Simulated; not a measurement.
# Relaxation around Si on the Mg site in CaMg₃Si₄O₁₂

Si on the Mg site in CaMg₃Si₄O₁₂, a crystal with space group C2: charge state +1, in a supercell of 80 atoms whose total spin moment was set to 1 μB. The atoms were relaxed with PBEsol.

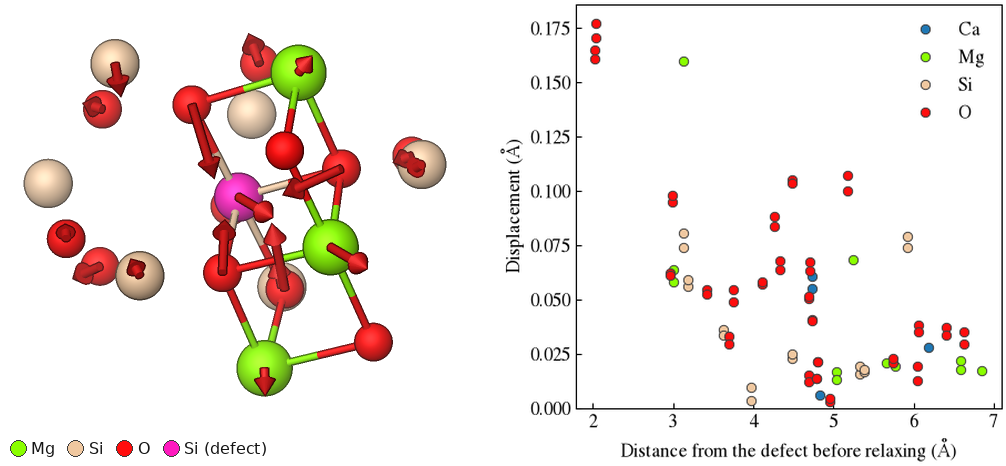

Left: the surroundings of the defect before relaxing, with arrows 8 times as long as the displacements. Right: how far each other atom moves.

The nearest neighbours of the Si atom are four O. Their distance from it shrinks from 2.03 to 1.81 Å on average. They don't all do so alike: afterwards they lie between 1.76 and 1.87 Å away. Si itself leaves the site's centre by 0.15 Å. The largest displacement of another atom is 0.18 Å; beyond 4.8 Å, half the shortest distance between a defect and its periodic image, no atom moves by more than 0.11 Å.

The run (relaxation of atoms, PBEsol, spin-polarised, Ca4Mg11Si17O48, 80 atoms, charge +1, k-mesh 1×1×1, cutoff 420 eV) took 3.5 min on 4 threads of Arm Neoverse V1, shared host.
